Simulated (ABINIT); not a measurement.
**SnS2 (Berndtite-2T): G0W0 with ABINIT, start to end**

Wanted: ground state, empty states, screening and self-energy for SnS2 (Berndtite-2T).

Main program and level: ABINIT 10.8.3; PBE and many-body steps on it, plane waves.

The database entry behind the starting cell differs from later determinations by our own check (c about 0.5 % short), so it need not match the best structure at ambient conditions.

## Step 1: The structure

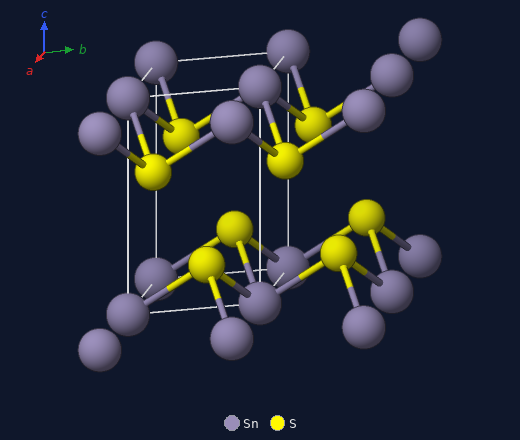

The cell as given, slightly off an axis (tin purple, sulfur yellow). 2×2×1 cells are drawn. Bonds to atoms that aren't drawn are left out. Some periodic images of atoms are drawn too.

The cell and positions come from the Crystallography Open Database and are kept as given unless a step says otherwise.

## Step 2: Ground state

This step: ABINIT 10.8.3; DFT, PBE, plane waves, norm-conserving pseudopotentials.

The ground-state density comes first.

The input, run.abi:

```
acell 3*1.0 Angstrom
rprim 
  3.639000000016 -0.000000000004 0.000000000000
  -1.819500000005 3.151466444388 0.000000000000
  0.000000000000 0.000000000000 5.868000000000
ntypat 2
znucl 50 16
natom 3
typat 1 2 2
xred 
  0.000000000000 0.000000000000 0.000000000000
  0.333333333333 0.666666666667 0.250000000000
  0.666666666667 0.333333333333 0.750000000000
pp_dirpath "pseudos"
pseudos "Sn.upf, S.upf"
ecut 38
ngkpt 6 6 4
nshiftk 1
shiftk 0 0 0
kptopt 1
chksymbreak 0
nband 22
occopt 1
tolvrs 1e-10
nstep 60
prtwf 0
optforces 0
optstress 0
indata_prefix "in"
outdata_prefix "out"
tmpdata_prefix "tmp"
```

On the command line:

```console
> OMP_NUM_THREADS=1 mpirun -n 4 abinit run.abi > log
```

Numbers of over 12 decimals in the logs are rounded to 6 here.

The program printed:

```text
.Version 10.8.3 of ABINIT. v10.8.2 released Aug 2026.

 Symmetries : space group P-3 m 1 (#164); Bravais hP (primitive hexag.)
================================================================================
 Values of the parameters that define the memory need of the present run
     intxc =       0    ionmov =       0      iscf =       7    lmnmax =       6
     lnmax =       6     mgfft =      64  mpssoang =       3    mqgrid =    3078
     natom =       3  nloc_mem =       1    nspden =       1   nspinor =       1
    nsppol =       1      nsym =      12    n1xccc =    2501    ntypat =       2
    occopt =       1   xclevel =       2
-    mband =          22        mffmem =           1         mkmem =           6
       mpw =        5137          nfft =      102400          nkpt =          24
================================================================================
  Rough estimation (10% accuracy) of disk space for files :
================================================================================

--------------------------------------------------------------------------------
------------- Echo of variables that govern the present computation ------------
--------------------------------------------------------------------------------
 -outvars: echo values of preprocessed input variables --------
            acell      1.8897261259E+00  1.8897261259E+00  1.8897261259E+00 Bohr

      chksymbreak           0
             ecut      3.80000000E+01 Hartree
-          fftalg         312

              ixc     -101130
              kpt      0.00000000E+00  0.00000000E+00  0.00000000E+00
                       1.66666667E-01  0.00000000E+00  0.00000000E+00
                       3.33333333E-01  0.00000000E+00  0.00000000E+00
                       5.00000000E-01  0.00000000E+00  0.00000000E+00
                       1.66666667E-01  1.66666667E-01  0.00000000E+00
                       3.33333333E-01  1.66666667E-01  0.00000000E+00
                       3.33333333E-01  3.33333333E-01  0.00000000E+00
                       0.00000000E+00  0.00000000E+00  2.50000000E-01
                       1.66666667E-01  0.00000000E+00  2.50000000E-01
   [... 13 further rows ...]
                       3.33333333E-01  1.66666667E-01  5.00000000E-01
                       3.33333333E-01  3.33333333E-01  5.00000000E-01
         kptrlatt        6    0    0      0    6    0      0    0    4
          kptrlen      4.12602802E+01
P           mkmem           6
            natom           3
            nband          22
            ngfft          40      40      64
             nkpt          24
            nstep          60
             nsym          12
           ntypat           2
              occ      2.000000  2.000000  2.000000  2.000000  2.000000  2.000000
                       2.000000  2.000000  2.000000  2.000000  2.000000  2.000000
                       2.000000  2.000000  2.000000  2.000000  2.000000  0.000000
                       0.000000  0.000000  0.000000  0.000000
        optforces           0
        optstress           0
            prtwf           0
            rprim      3.6390000000E+00 -4.0000000000E-12  0.0000000000E+00
[...]
spgroup         164

           tolvrs      1.00000000E-10

             xred      0.0000000000E+00  0.0000000000E+00  0.0000000000E+00
[...]
znucl       50.00000   16.00000

================================================================================

 chkinp: Checking input parameters for consistency.

================================================================================
== DATASET  1 ==================================================================
-   mpi_nproc: 4, omp_nthreads: 1 (-1 if OMP is not activated)

--- !DatasetInfo
iteration_state: {dtset: 1, }
dimensions: {natom: 3, nkpt: 24, mband: 22, nsppol: 1, nspinor: 1, nspden: 1, mpw: 5137, }
cutoff_energies: {ecut:  38.0, pawecutdg:  -1.0, }
electrons: {nelect:   3.40000000E+01, charge:   0.00000000E+00, occopt:   1.00000000E+00, tsmear:   1.00000000E-02, }

 Real(R)+Recip(G) space primitive vectors, cartesian coordinates (Bohr,Bohr^-1):
 R(1)=  6.8767134  0.0000000  0.0000000  G(1)=  0.1454183  0.0839573  0.0000000
 R(2)= -3.4383567  5.9554085  0.0000000  G(2)=  0.0000000  0.1679146  0.0000000
 R(3)=  0.0000000  0.0000000 11.0889129  G(3)=  0.0000000  0.0000000  0.0901802
 Unit cell volume ucvol=  4.5413131E+02 bohr^3
 Angles (23,13,12)=  9.00000000E+01  9.00000000E+01  1.20000000E+02 degrees

 getcut: wavevector=  0.0000  0.0000  0.0000  ngfft=  40  40  64
         ecut(hartree)=     38.000   => boxcut(ratio)=   2.07986

--- Pseudopotential description ------------------------------------------------
- Sn Generated using ONCVPSP code by D. R. Hamann
- 50.00000  22.00000  171031                  znucl, zion, pspdat
12 -101130 2 -1 1628                          pspcod,pspxc,lmax,lloc,mmax
     nproj     2     2     2
  pspatm : epsatm=   27.31087254
         --- l  ekb(1:nproj) -->
[...]
pspatm: atomic psp has been read  and splines computed

- S Generated using ONCVPSP code by D. R. Hamann
- 16.00000   6.00000  220131                  znucl, zion, pspdat
12 -101130 2 -1 1148                          pspcod,pspxc,lmax,lloc,mmax
     nproj     2     2     2
  pspatm : epsatm=    9.04179067
         --- l  ekb(1:nproj) -->
[...]
pspatm: atomic psp has been read  and splines computed

   1.54341143E+03                                ecore*ucvol(ha*bohr**3)
--------------------------------------------------------------------------------

_setup2: Arith. and geom. avg. npw (full set) are    5081.979    5081.955

================================================================================

--- !BeginCycle
iteration_state: {dtset: 1, }
solver: {iscf: 7, nstep: 60, nline: 4, wfoptalg: 0, }
tolerances: {tolvrs: 1.00E-10, }

     iter   Etot(hartree)      deltaE(h)  residm     vres2
 ETOT  1  -243.09559311111    -2.431E+02 3.135E-01 3.177E+02
 ETOT  2  -243.60106327769    -5.055E-01 2.625E-02 7.136E+01
 ETOT  3  -243.60848805331    -7.425E-03 1.358E-03 1.043E+00
 ETOT  4  -243.60855141526    -6.336E-05 9.479E-04 7.128E-02
 ETOT  5  -243.60855426352    -2.848E-06 2.441E-03 2.018E-02
 ETOT  6  -243.60855780929    -3.546E-06 7.757E-04 3.293E-03
 ETOT  7  -243.60855805948    -2.502E-07 1.059E-03 6.558E-05
 ETOT  8  -243.60855806143    -1.949E-09 2.027E-04 2.770E-05
 ETOT  9  -243.60855806284    -1.411E-09 2.233E-04 8.675E-08
 ETOT 10  -243.60855806286    -1.799E-11 5.654E-05 2.955E-09
 ETOT 11  -243.60855806287    -9.777E-12 4.035E-05 5.027E-11

 At SCF step   11       vres2   =  5.03E-11 < tolvrs=  1.00E-10 =>converged.

--- !ResultsGS
iteration_state: {dtset: 1, }
comment   : Summary of ground state results
lattice_vectors:
- [  6.8767134,  -0.0000000,   0.0000000, ]
- [ -3.4383567,   5.9554085,   0.0000000, ]
- [  0.0000000,   0.0000000,  11.0889129, ]
lattice_lengths: [   6.87671,    6.87671,   11.08891, ]
lattice_angles: [ 90.000,  90.000, 120.000, ] # degrees, (23, 13, 12)
lattice_volume:   4.5413131E+02
convergence: {deltae: -9.777E-12, res2:  5.027E-11, residm:  4.035E-05, diffor:  0.000E+00, }
etotal    :  -2.43608558E+02
entropy   :   0.00000000E+00
fermie    :   1.78658555E-01
cartesian_stress_tensor: null
pressure_GPa: null
xred      :
- [  0.0000E+00,   0.0000E+00,   0.0000E+00, Sn]
- [  3.3333E-01,   6.6667E-01,   2.5000E-01,  S]
- [  6.6667E-01,   3.3333E-01,   7.5000E-01,  S]
cartesian_forces: null
force_length_stats: {min: null, max: null, mean: null, }

 Integrated electronic density in atomic spheres:
 ------------------------------------------------
 Atom  Sphere_radius  Integrated_density
[...]
2        2.00000          3.88071447
    3        2.00000          3.88071447
================================================================================

 ----iterations are completed or convergence reached----

 Mean square residual over all n,k,spin=   19.239E-08; max=  40.351E-06
 reduced coordinates (array xred) for    3 atoms
       0.000000000000      0.000000000000      0.000000000000
       0.333333333333      0.666666666667      0.250000000000
       0.666666666667      0.333333333333      0.750000000000
 rms dE/dt=  0.0000E+00; max dE/dt=  0.0000E+00; dE/dt below (all hartree)
    1       0.000000000000      0.000000000000      0.000000000000
    2       0.000000000000      0.000000000000      0.000000000000
    3       0.000000000000      0.000000000000      0.000000000000

 cartesian coordinates (angstrom) at end:
    1      0.000000     0.000000     0.000000
    2      2e-12     2.100978     1.467000
    3      1.819500     1.050489     4.401000
 length scales=  1.889726125908  1.889726125908  1.889726125908 bohr
              =  1.000000000000  1.000000000000  1.000000000000 angstroms
 prteigrs : about to open file out_EIG
 Fermi (or HOMO) energy (hartree) =   0.17866   Average Vxc (hartree)=  -0.36254
 Eigenvalues (hartree) for nkpt=  24  k points:
 kpt#   1, nband= 22, wtk=  0.00694, kpt=  0.0000  0.0000  0.0000 (reduced coord)
  -4.56227   -2.93695   -2.93695   -2.93674   -0.59303   -0.59303   -0.59136   -0.59033
  -0.59033   -0.33160   -0.25474   -0.02983    0.15448    0.15448    0.16447    0.16447
   0.17866    0.25094    0.31295    0.37835    0.37835    0.50567
 prteigrs : prtvol=0 or 1, do not print more k-points.

--- !EnergyTerms
iteration_state     : {dtset: 1, }
comment             : Components of total free energy in Hartree
kinetic             :  8.49631879965579E+01
hartree             :  1.00382262261012E+02
xc                  : -3.33464999965452E+01
Ewald energy        : -1.11605022302957E+02
psp_core            :  3.39860163981790E+00
local_psp           : -2.84323258713377E+02
non_local_psp       : -3.07782894738023E+00
total_energy        : -2.43608558062872E+02
total_energy_eV     : -6.62892656627529E+03
band_energy         : -3.27414052658095E+01

== END DATASET(S) ==============================================================
================================================================================

 -outvars: echo values of variables after computation  --------
           etotal     -2.4360855806E+02
            nband          22
             nkpt          24
          spgroup         164
 [... the other variables as echoed above ...]

 Calculation completed.
```

The job ended after 36 s (4 MPI ranks of Intel Xeon 6975P-C (Granite Rapids), shared host; peak memory 0.39 GiB; 2.3 min of CPU time).

Numbers from this step:

| Property | Result |
| --- | --- |
| total energy | -6628.9266 eV |
| gap | 1.461 eV |
| k of the valence top | 0, 0, 0 |
| k of the conduction bottom | 0.5, 0, 0.25 |
| least direct gap | 1.946 eV |

The gap is indirect, with the least direct gap 0.49 eV higher.

(Continued in part 2 of 3.)

[Paths, hosts, dates, memory and timing lines, banners, echoed tables and standing remarks are left out of the program output.]

[Logs are printed without paths, hosts, clocks, repeated set-up lines and the standing remarks that a program may print on its own settings, such as how far it seeks lower states.]

[Runs of the session that timed out or met a known fault of the program may be left out.]

[Hosts, paths, dates, database ids (printed as entryN), source tags and the programs' standing remarks are cut or masked in the printed files.]

[G0W0 gaps are taken among the corrected bands and points alone; a level outside them can change the order at an edge.]

[Where the unnamed code stands beside ABINIT at settings called matched, ABINIT's density can come from a denser mesh and the files from another edition; pairs whose starting gaps differed by over 0.03 eV were left out, so agreement reads better than it is.]
